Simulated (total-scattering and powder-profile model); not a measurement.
# Peak width and particle size: RbAlN₄H₈

RbAlN₄H₈, tetragonal, space group P4/n (No. 85), with a = 7.406 Å and c = 5.386 Å. The scattering of X-rays by spheres cut from this crystal, 1.2, 2.4 and 3 nm across, was summed over all pairs of atoms (Debye's formula). The particles keep the crystal's positions; real surfaces would relax.

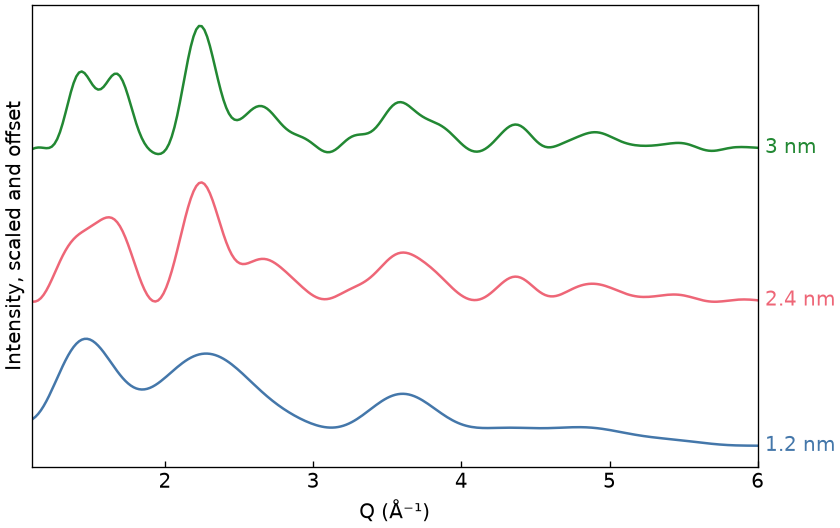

The strongest peak of the largest particle stands at 2.23 Å⁻¹. Its width at half height, counted from the valleys beside it, shrinks from 0.60 Å⁻¹ at 1.2 nm to 0.23 Å⁻¹ at 3 nm. A sphere of diameter D gives peaks about 7/D wide, 0.23 Å⁻¹ for 3 nm. The smallest particle has only 87 atoms, the largest 1349. With so few, the lines of the crystal become broad humps. Cut out around one atom, the smallest sphere doesn't have the crystal's composition either: it holds 7 Rb, 8 Al, 28 N and 44 H atoms.

Values given without a source come from calculations.
